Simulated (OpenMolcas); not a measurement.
Multiconfigurational calculation for Cr⁴⁺

System: Cr⁴⁺, among 6 point charges of −1.3 e at 1.82 Å, tetragonal octahedron (D4h), axial distortion 1.13, whose field is part of the energies.
Method: state-averaged SS-CASPT2, IPEA shift 0.25, imaginary shift 0.1 hartree, closed shells 3s 3p correlated, active space 2 electrons in the shell 3d, basis ANO-RCC-VDZP, DKH2 scalar Hamiltonian, spin-orbit coupling by RASSI with atomic mean-field integrals (OpenMolcas).

### The input
```
&GATEWAY
Coord
1

Cr 0.0 0.0 0.0
Basis=ANO-RCC-VDZP
Group=XYZ
NoMove
AngMom=0.0 0.0 0.0
AMFI
XField
3 Angstrom 0
1.820000 0.000000 0.000000 -1.300000
0.000000 1.820000 0.000000 -1.300000
0.000000 0.000000 2.056600 -1.300000
&SEWARD
&RASSCF
FileOrb=start.orb
Symmetry=1
Spin=3
nActEl=2 0 0
Inactive=3 6
Ras2=5 0
CIRoot=10 10 1
SDav=10
CIMx=300
Iter=120 100
PrWF=0.3
OrbListing=Nothing
MaxOrb=0
>>> COPY $Project.JobIph JOB001
&RASSCF
FileOrb=start.orb
Symmetry=1
Spin=1
nActEl=2 0 0
Inactive=3 6
Ras2=5 0
CIRoot=15 15 1
SDav=15
CIMx=300
Iter=120 100
PrWF=0.3
OrbListing=Nothing
MaxOrb=0
>>> COPY $Project.JobIph JOB002
&RASSI
NrOfJobIphs=2 10 15
1 2 3 4 5 6 7 8 9 10
1 2 3 4 5 6 7 8 9 10 11 12 13 14 15
IphNames
JOB001
JOB002
EJob
SpinOrbit
DIPRint=1.0
SOCoupling=1000.0
Subsets=2
Property=9
'ANGMOM' 1 'ANGMOM' 2 'ANGMOM' 3 'MLTPL  1' 1 'MLTPL  1' 2 'MLTPL  1' 3
'AMFI' 1 'AMFI' 2 'AMFI' 3
SOProperty=3
'ANGMOM' 1 'ANGMOM' 2 'ANGMOM' 3
>>> COPY JOB001 $Project.JobIph
&CASPT2
Multistate=10 1 2 3 4 5 6 7 8 9 10
NoMult
Frozen=2 3
IPEA=0.25
Imaginary=0.1
MaxIter=60
WThr=0.0 0.3 0.05
PrWF=0.5
NoMix
>>> COPY JOB002 $Project.JobIph
&CASPT2
Multistate=15 1 2 3 4 5 6 7 8 9 10 11 12 13 14 15
NoMult
Frozen=2 3
IPEA=0.25
Imaginary=0.1
MaxIter=60
WThr=0.0 0.3 0.05
PrWF=0.5
NoMix
```

The file start.orb holds starting orbitals from an earlier step. A driver script formed the levels outside the program, from RASSI's spin-orbit matrix and the CASPT2 energies (for multi-state variants, the effective Hamiltonian), averaged over the components of each term or state. The log and the time are those of the CASPT2 step.

Hardware: 1 thread of Arm Neoverse V2, 128 GiB of memory available, shared host.

Run as:
```bash
OMP_NUM_THREADS=1 MOLCAS_MEM=1689 MOLCAS_PROJECT=a pymolcas a.inp > a.log  # once for each step of the input, in one work folder
```

### The program's output (extracts)
```
--- CASPT2 ---
Orbital specifications:
      -----------------------

      Symmetry species                           1   2
                                                ag  au
      Frozen orbitals                            2   3
      Inactive orbitals                          1   3
      Active orbitals                            5   0
      Secondary orbitals                         7  13
      Deleted orbitals                           0   0
      Number of basis functions                 15  19
Type of calculation                        SS-CASPT2
      Fock operator                              state-specific
      IPEA shift                                 0.25
      Real shift                                 0.00
      Imaginary shift                            0.10
      The input orbitals will be transformed to quasi-canonical
Reference energy:       -1054.7340916381
      E2 (Non-variational):      -0.2287825271
      Shift correction:          -0.0000630434
      E2 (Variational):          -0.2288455705
      Total energy:           -1054.9629372086
      Residual norm:              0.0000001119
      Reference weight:           0.96473
      Contributions to the CASPT2 correlation energy
      Active & Virtual Only:         -0.0033580855
      One Inactive Excited:          -0.0773803597
      Two Inactive Excited:          -0.1480440820
Reference energy:       -1054.7309657487
      E2 (Non-variational):      -0.2284906778
      Shift correction:          -0.0000629989
      E2 (Variational):          -0.2285536766
      Total energy:           -1054.9595194253
      Residual norm:              0.0000001463
      Reference weight:           0.96479
      Contributions to the CASPT2 correlation energy
      Active & Virtual Only:         -0.0033476209
      One Inactive Excited:          -0.0772816184
      Two Inactive Excited:          -0.1478614385
::    CASPT2 Root  1     Total energy:  -1054.96293721
::    CASPT2 Root  2     Total energy:  -1054.95951943
::    CASPT2 Root  3     Total energy:  -1054.95951943
::    CASPT2 Root  4     Total energy:  -1054.94931325
::    CASPT2 Root  5     Total energy:  -1054.94908342
::    CASPT2 Root  6     Total energy:  -1054.94908342
::    CASPT2 Root  7     Total energy:  -1054.93386292
::    CASPT2 Root  8     Total energy:  -1054.88377191
::    CASPT2 Root  9     Total energy:  -1054.88377193
::    CASPT2 Root 10     Total energy:  -1054.86683682
--- CASPT2 ---
Orbital specifications:
      -----------------------

      Symmetry species                           1   2
                                                ag  au
      Frozen orbitals                            2   3
      Inactive orbitals                          1   3
      Active orbitals                            5   0
      Secondary orbitals                         7  13
      Deleted orbitals                           0   0
      Number of basis functions                 15  19
Type of calculation                        SS-CASPT2
      Fock operator                              state-specific
      IPEA shift                                 0.25
      Real shift                                 0.00
      Imaginary shift                            0.10
      The input orbitals will be transformed to quasi-canonical
Reference energy:       -1054.6584769813
      E2 (Non-variational):      -0.2420600433
      Shift correction:          -0.0000739605
      E2 (Variational):          -0.2421340038
      Total energy:           -1054.9006109851
      Residual norm:              0.0000001560
      Reference weight:           0.96130
      Contributions to the CASPT2 correlation energy
      Active & Virtual Only:         -0.0081224857
      One Inactive Excited:          -0.0778416476
      Two Inactive Excited:          -0.1560959101
Reference energy:       -1054.6541426226
      E2 (Non-variational):      -0.2405263025
      Shift correction:          -0.0000717148
      E2 (Variational):          -0.2405980173
      Total energy:           -1054.8947406399
      Residual norm:              0.0000001069
      Reference weight:           0.96185
      Contributions to the CASPT2 correlation energy
      Active & Virtual Only:         -0.0075846447
      One Inactive Excited:          -0.0780690405
      Two Inactive Excited:          -0.1548726173
::    CASPT2 Root  1     Total energy:  -1054.90061099
::    CASPT2 Root  2     Total energy:  -1054.89474064
::    CASPT2 Root  3     Total energy:  -1054.89679624
::    CASPT2 Root  4     Total energy:  -1054.89679623
::    CASPT2 Root  5     Total energy:  -1054.89011378
::    CASPT2 Root  6     Total energy:  -1054.85328135
::    CASPT2 Root  7     Total energy:  -1054.85328136
::    CASPT2 Root  8     Total energy:  -1054.85661192
::    CASPT2 Root  9     Total energy:  -1054.85298001
::    CASPT2 Root 10     Total energy:  -1054.84587163
::    CASPT2 Root 11     Total energy:  -1054.84587162
::    CASPT2 Root 12     Total energy:  -1054.84354684
::    CASPT2 Root 13     Total energy:  -1054.82929648
::    CASPT2 Root 14     Total energy:  -1054.82806434
::    CASPT2 Root 15     Total energy:  -1054.70835016
```

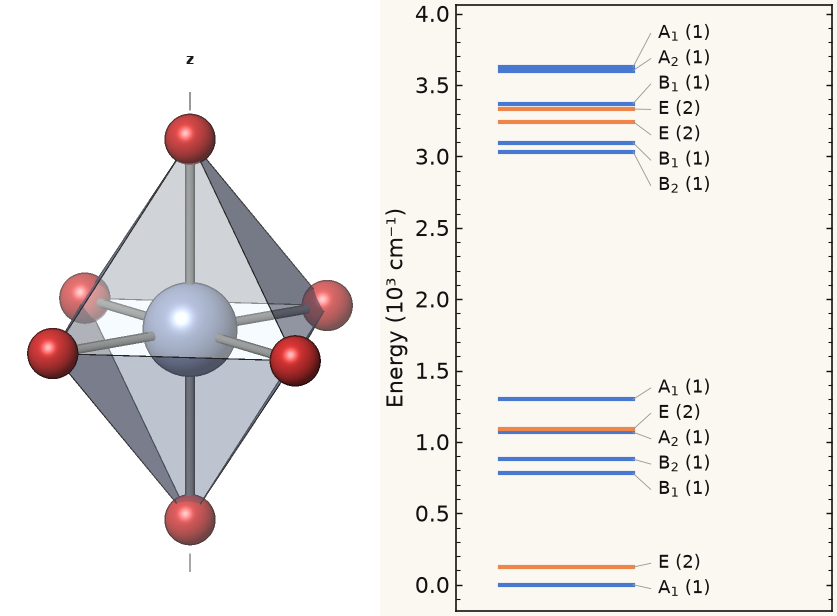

Figure 1. Cr⁴⁺ (3d²) among 6 point charges of −1.3 e at 1.82 Å, arranged as: tetragonal octahedron (D4h), axial distortion 1.13, with its levels. Labels give the representation in O, Td, D4 or D3 as the site allows (double group for half-integer spin) where it could be assigned and, in brackets, the degeneracy; spin-free states, where drawn, share the zero of the spin-orbit levels. The ground level is A₁, non-degenerate, 100 % from states of spin multiplicity 3. The next level lies at 123 cm⁻¹ (E).

### Summary

- outcome: converged
- energy of the lowest spin-free term: −1054.96294 hartree
- energy of the lowest spin-orbit level: −1054.96419 hartree
- CASPT2 correlation energy: −0.2288 hartree
- largest spread among components of a term: 0.0 cm⁻¹
- lowest reference weight: 0.956
- wall time: 1.4 s

### Remarks

To bear in mind: point charges lack covalency, field too small at true ligand charges.
